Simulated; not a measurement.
# F2H3OSi2 radical: single points with varied inputs

Aim: run F2H3OSi2 radical under a spread of inputs, and see what each costs and gives.

Method: the settings change from run to run; program: unnamed code, Gaussian basis.

### Step 1. The relaxed structure

The geometry comes from an earlier relaxation with PBE0-D4 in a triple-zeta def2 set; it is a stationary point, not always the lowest conformer.

SMILES `F[SiH](F)O[SiH2]`, 8 atoms, charge 0, spin multiplicity 2.

Atoms are counted from 1 here; the program's logs count them from 0.

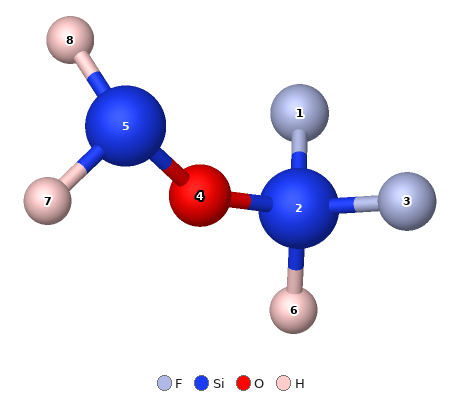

The structure; fluorine light blue, silicon blue, oxygen red, hydrogen pink; atoms are numbered from 1 in the order of the file.

### Step 2. B2GP-PLYP/cc-pVTZ

This run has multiplicity 4.

The input, in.yaml:

```yaml
crystal:
  periodic: [false, false, false]
  atoms:
    - {symbol: F, position_ang: [-0.116614, -0.408052, 2.158632]}
    - {symbol: Si, position_ang: [0.851291, 0.117096, 1.023496]}
    - {symbol: F, position_ang: [2.027094, -0.932721, 0.905266]}
    - {symbol: O, position_ang: [0.064043, 0.211120, -0.369584]}
    - {symbol: Si, position_ang: [-0.912969, -0.413678, -1.540273]}
    - {symbol: H, position_ang: [1.395466, 1.420729, 1.407235]}
    - {symbol: H, position_ang: [-0.937877, 0.564136, -2.661895]}
    - {symbol: H, position_ang: [-2.278338, -0.615829, -0.978677]}
basis:
  gaussian: {orbitals: cc-pVTZ}
magnetization: {spin_polarized: true, initial_magnetization: 3}
hamiltonian: {xc: {name: B2GP-PLYP}}
output: {forces: true}
```

Command:

```sh
$ dft run in.yaml --threads 4 --pin off --events-out ev --progress --plain --max-ram 10444MiB
```

Log (excerpt; [...] marks lines left out):

```text
Functional definition: B2GP-PLYP
  name "B2GP-PLYP"
  cite "Karton, Tarnopolsky, Lamère, Schatz & Martin, J. Phys. Chem. A 112, 12868 (2008) doi:10.1021/jp801805p"
  cite "Becke, Phys. Rev. A 38, 3098 (1988) doi:10.1103/PhysRevA.38.3098"
  cite "Lee, Yang & Parr, Phys. Rev. B 37, 785 (1988) doi:10.1103/PhysRevB.37.785"
[...]
1191 factors; integrals over basis functions are off by at most 9.9e-4 eV
[...]
mean field -23260.75192607 eV, -854.8168665791 hartree, gradient 6.1e-6 eV, S^2 3.766156; 7 other end points of the search recorded, 0 dependent functions left out
13 core orbitals not correlated: weight in the atoms' cores, before any rotation towards them, 1.000 or more for the frozen orbitals, at most 0.000 for the correlated occupied ones
reference -23260.75205060 eV, -854.8168711556 hartree; 17, 14 occupied and 170, 173 virtual orbitals, 1191 factors
second order -29.74390231 eV of doubles, -0.00000000 eV of singles
[...]
Total energy: -23271.45985543 eV, -855.2103757252 hartree
Atom 0 at    -0.116614    -0.408052     2.158632 Å, force    -0.162870    -0.036299     0.143163 eV/Å
Atom 1 at     0.851291     0.117096     1.023496 Å, force     0.940663     0.234317     1.203333 eV/Å
Atom 2 at     2.027094    -0.932721     0.905266 Å, force     0.183024    -0.099832     0.006152 eV/Å
Atom 3 at     0.064043     0.211120    -0.369584 Å, force    -0.694728     1.132239    -0.265036 eV/Å
Atom 4 at    -0.912969    -0.413678    -1.540273 Å, force     1.351686    -3.168319    -1.507579 eV/Å
Atom 5 at     1.395466     1.420729     1.407235 Å, force    -0.010516    -0.127317     0.001350 eV/Å
Atom 6 at    -0.937877     0.564136    -2.661895 Å, force    -0.285266     1.383704    -0.326511 eV/Å
Atom 7 at    -2.278338    -0.615829    -0.978677 Å, force    -1.321993     0.681506     0.745128 eV/Å
Dipole moment:    -0.150219     0.408375    -0.052357 e Å
```

Run time: 31 s. Hardware: 4 threads of Arm Neoverse V1, shared host; peak memory 1 GiB.

Largest force 3.760 eV/Å, dipole 2.11 D, ⟨S²⟩ 3.766.

### Step 3. B97/def2-mTZVPP

Set apart from the defaults: restricted open-shell orbitals, atoms shaken by 0.03 Å, a point charge of 2.00 e beside it, high accuracy.

The input, in.yaml:

```yaml
crystal:
  periodic: [false, false, false]
  atoms:
    - {symbol: F, position_ang: [-0.089730, -0.427791, 2.203823]}
    - {symbol: Si, position_ang: [0.853704, 0.136616, 1.041571]}
    - {symbol: F, position_ang: [2.011665, -0.868149, 0.868593]}
    - {symbol: O, position_ang: [0.086697, 0.218528, -0.338055]}
    - {symbol: Si, position_ang: [-0.915374, -0.395276, -1.513136]}
    - {symbol: H, position_ang: [1.389834, 1.422446, 1.407463]}
    - {symbol: H, position_ang: [-0.973132, 0.638239, -2.688172]}
    - {symbol: H, position_ang: [-2.235018, -0.582831, -0.981013]}
basis:
  gaussian: {orbitals: def2-mTZVPP, point_charges: [{charge: 2.00, position_ang: [4.544, -0.957, -0.966]}]}
magnetization: {spin_polarized: false, initial_magnetization: 1}
hamiltonian: {xc: {name: B97}}
accuracy: high
output: {forces: true}
```

The command is unchanged.

Log (excerpt; [...] marks lines left out):

```text
Functional definition: B97
  name "B97"
  cite "Becke, J. Chem. Phys. 107, 8554 (1997) doi:10.1063/1.475007"
[...]
      + integral(e_c_pw_opposite_spin*poly(b97_u_opposite, cos0, cos1, cos2))
2728 factors; integrals over basis functions are off by at most 5.9e-9 eV
[...]
mean field -23288.66941487 eV, -855.8428153695 hartree, gradient 5.5e-8 eV, S^2 0.750000; 0 other end points of the search recorded, 0 dependent functions left out
[...]
reference -23288.66941813 eV, -855.8428154891 hartree; 29, 28 occupied and 112, 113 virtual orbitals, 2728 factors
Total energy: -23288.66941813 eV, -855.8428154891 hartree
Atom 0 at    -0.089730    -0.427791     2.203823 Å, force     0.650019     0.110434    -0.493750 eV/Å
Atom 1 at     0.853704     0.136616     1.041571 Å, force    -3.900433     2.006784     1.778537 eV/Å
Atom 2 at     2.011665    -0.868149     0.868593 Å, force     3.649321    -2.379675    -0.864691 eV/Å
Atom 3 at     0.086697     0.218528    -0.338055 Å, force     0.293015     0.291818    -0.483050 eV/Å
Atom 4 at    -0.915374    -0.395276    -1.513136 Å, force     0.038143     0.680314    -1.858347 eV/Å
Atom 5 at     1.389834     1.422446     1.407463 Å, force     0.417285     0.325710     0.129412 eV/Å
Atom 6 at    -0.973132     0.638239    -2.688172 Å, force     0.229380    -0.765123     0.904570 eV/Å
Atom 7 at    -2.235018    -0.582831    -0.981013 Å, force    -0.789603    -0.227761     0.460027 eV/Å
Dipole moment:    -0.678473     0.274761    -0.120660 e Å
```

It took 31 s on 4 threads of Arm Neoverse V1, shared host; peak memory 1.2 GiB.

Largest force 4.733 eV/Å, dipole 3.56 D.

### Step 4. wB97X/6-31G

This run has coordinates scaled by 1.25, relativity set to scalar.

The input, in.yaml:

```yaml
crystal:
  periodic: [false, false, false]
  atoms:
    - {symbol: F, position_ang: [-0.145767, -0.510065, 2.698291]}
    - {symbol: Si, position_ang: [1.064114, 0.146370, 1.279370]}
    - {symbol: F, position_ang: [2.533868, -1.165901, 1.131583]}
    - {symbol: O, position_ang: [0.080053, 0.263899, -0.461980]}
    - {symbol: Si, position_ang: [-1.141212, -0.517098, -1.925341]}
    - {symbol: H, position_ang: [1.744333, 1.775912, 1.759043]}
    - {symbol: H, position_ang: [-1.172346, 0.705170, -3.327369]}
    - {symbol: H, position_ang: [-2.847922, -0.769787, -1.223347]}
basis:
  gaussian: {orbitals: 6-31G}
magnetization: {spin_polarized: true, initial_magnetization: 1}
hamiltonian: {xc: {name: wB97X}, pseudopotentials: {relativity: scalar}}
```

The command is unchanged.

Log (excerpt; [...] marks lines left out):

```text
Functional definition: wB97X
  name "wB97X"
  cite "Chai & Head-Gordon, J. Chem. Phys. 128, 084106 (2008) doi:10.1063/1.2834918"
  cite "Becke, J. Chem. Phys. 107, 8554 (1997) doi:10.1063/1.475007"
[...]
  # The coefficients of nought are those of the uniform gas.
[...]
      + exact_x_lr(omega)
[...]
      + integral(e_c_pw_opposite_spin*poly(b97_u_opposite, 1, cos1, cos2, cos3, cos4))
607 factors; integrals over basis functions are off by at most 1.9e-4 eV
278 factors; integrals over basis functions are off by at most 6.8e-6 eV
[...]
mean field -23310.38078468 eV, -856.6406934934 hartree, gradient 6.5e-5 eV, S^2 0.759672; 0 other end points of the search recorded, 0 dependent functions left out
reference -23310.38075074 eV, -856.6406922463 hartree; 29, 28 occupied and 30, 31 virtual orbitals, 607 factors
Total energy: -23310.38075074 eV, -856.6406922463 hartree
Relativity: scalar
```

It took 4 s on 4 threads of Arm Neoverse V1, shared host; peak memory 0.43 GiB.

⟨S²⟩ 0.760.

### Step 5. BLYP/6-31G*

Set apart from the defaults: restricted open-shell orbitals, atoms shaken by 0.03 Å, density fitting with cc-pVTZ-jkfit, a point charge of 1.00 e beside it, D4 dispersion.

The input, in.yaml:

```yaml
crystal:
  periodic: [false, false, false]
  atoms:
    - {symbol: F, position_ang: [-0.158675, -0.374633, 2.188000]}
    - {symbol: Si, position_ang: [0.826576, 0.108370, 1.013157]}
    - {symbol: F, position_ang: [2.033590, -0.872856, 0.861640]}
    - {symbol: O, position_ang: [0.030353, 0.282046, -0.332775]}
    - {symbol: Si, position_ang: [-0.888295, -0.423001, -1.502194]}
    - {symbol: H, position_ang: [1.388024, 1.398092, 1.406255]}
    - {symbol: H, position_ang: [-0.943165, 0.548992, -2.638536]}
    - {symbol: H, position_ang: [-2.261192, -0.680290, -0.981225]}
basis:
  gaussian: {orbitals: "6-31G*", fitting: {mean_field: cc-pVTZ-jkfit}, point_charges: [{charge: 1.00, position_ang: [6.632, -0.068, -0.528]}]}
magnetization: {spin_polarized: false, initial_magnetization: 1}
hamiltonian: {xc: {name: BLYP}, dispersion: d4}
output: {forces: true}
```

The command is unchanged.

Log (excerpt; [...] marks lines left out):

```text
Functional definition: BLYP
  name "BLYP"
  cite "Becke, Phys. Rev. A 38, 3098 (1988) doi:10.1103/PhysRevA.38.3098"
  cite "Lee, Yang & Parr, Phys. Rev. B 37, 785 (1988) doi:10.1103/PhysRevB.37.785"
[...]
569 factors; integrals over basis functions are off by at most 1.5e-1 eV
[...]
mean field -23286.58547569 eV, -855.7662320171 hartree, gradient 1.6e-5 eV, S^2 0.750000; 0 other end points of the search recorded, 0 dependent functions left out
[...]
reference -23286.58582549 eV, -855.7662448721 hartree; 29, 28 occupied and 60, 61 virtual orbitals, 569 factors
Total energy: -23286.98971525 eV, -855.7810875468 hartree
Atom 0 at    -0.158675    -0.374633     2.188000 Å, force     0.113520    -0.327524    -0.010090 eV/Å
Atom 1 at     0.826576     0.108370     1.013157 Å, force    -0.660145     1.586022     2.382509 eV/Å
Atom 2 at     2.033590    -0.872856     0.861640 Å, force     1.587137    -1.598170    -0.235441 eV/Å
Atom 3 at     0.030353     0.282046    -0.332775 Å, force    -0.310732     0.535496    -1.097366 eV/Å
Atom 4 at    -0.888295    -0.423001    -1.502194 Å, force    -0.758241    -0.539688    -1.152103 eV/Å
Atom 5 at     1.388024     1.398092     1.406255 Å, force     0.200798     0.382806     0.095844 eV/Å
Atom 6 at    -0.943165     0.548992    -2.638536 Å, force     0.012273     0.029363    -0.090868 eV/Å
Atom 7 at    -2.261192    -0.680290    -0.981225 Å, force    -0.155591    -0.052821     0.090689 eV/Å
Dipole moment:    -0.241328     0.057191    -0.235870 e Å
```

It took 1.4 s on 4 threads of Arm Neoverse V1, shared host; peak memory 0.43 GiB.

Largest force 2.937 eV/Å, dipole 1.64 D.

### Step 6. r2SCANh/x2c-TZVPPall

Options: high accuracy.

The input, in.yaml:

```yaml
crystal:
  periodic: [false, false, false]
  atoms:
    - {symbol: F, position_ang: [-0.116614, -0.408052, 2.158632]}
    - {symbol: Si, position_ang: [0.851291, 0.117096, 1.023496]}
    - {symbol: F, position_ang: [2.027094, -0.932721, 0.905266]}
    - {symbol: O, position_ang: [0.064043, 0.211120, -0.369584]}
    - {symbol: Si, position_ang: [-0.912969, -0.413678, -1.540273]}
    - {symbol: H, position_ang: [1.395466, 1.420729, 1.407235]}
    - {symbol: H, position_ang: [-0.937877, 0.564136, -2.661895]}
    - {symbol: H, position_ang: [-2.278338, -0.615829, -0.978677]}
basis:
  gaussian: {orbitals: x2c-TZVPPall}
magnetization: {spin_polarized: true, initial_magnetization: 1}
hamiltonian: {xc: {name: r2SCANh}}
accuracy: high
```

Launched as before.

Log (excerpt; [...] marks lines left out):

```text
Functional definition: r2SCANh
  name "r2SCANh"
  cite "Bursch, Neugebauer, Ehlert & Grimme, J. Chem. Phys. 156, 134105 (2022) doi:10.1063/5.0086040"
  cite "Furness, Kaplan, Ning, Perdew & Sun, J. Phys. Chem. Lett. 11, 8208 (2020) doi:10.1021/acs.jpclett.0c02405"
  cite "Furness, Kaplan, Ning, Perdew & Sun, J. Phys. Chem. Lett. 11, 9248 (2020) doi:10.1021/acs.jpclett.0c03077"
  parent r2scan
[...]
3704 factors; integrals over basis functions are off by at most 3.1e-8 eV
[...]
mean field -23327.77333584 eV, -857.2798579596 hartree, gradient 2.3e-8 eV, S^2 0.753172; 0 other end points of the search recorded, 0 dependent functions left out
reference -23327.77333862 eV, -857.2798580616 hartree; 29, 28 occupied and 190, 191 virtual orbitals, 3704 factors
Total energy: -23327.77333862 eV, -857.2798580616 hartree
Relativity: scalar
```

Run time: 27 s. Hardware: 4 threads of Arm Neoverse V1, shared host; peak memory 1.7 GiB.

⟨S²⟩ 0.753.

(Continued in part 2 of 2.)
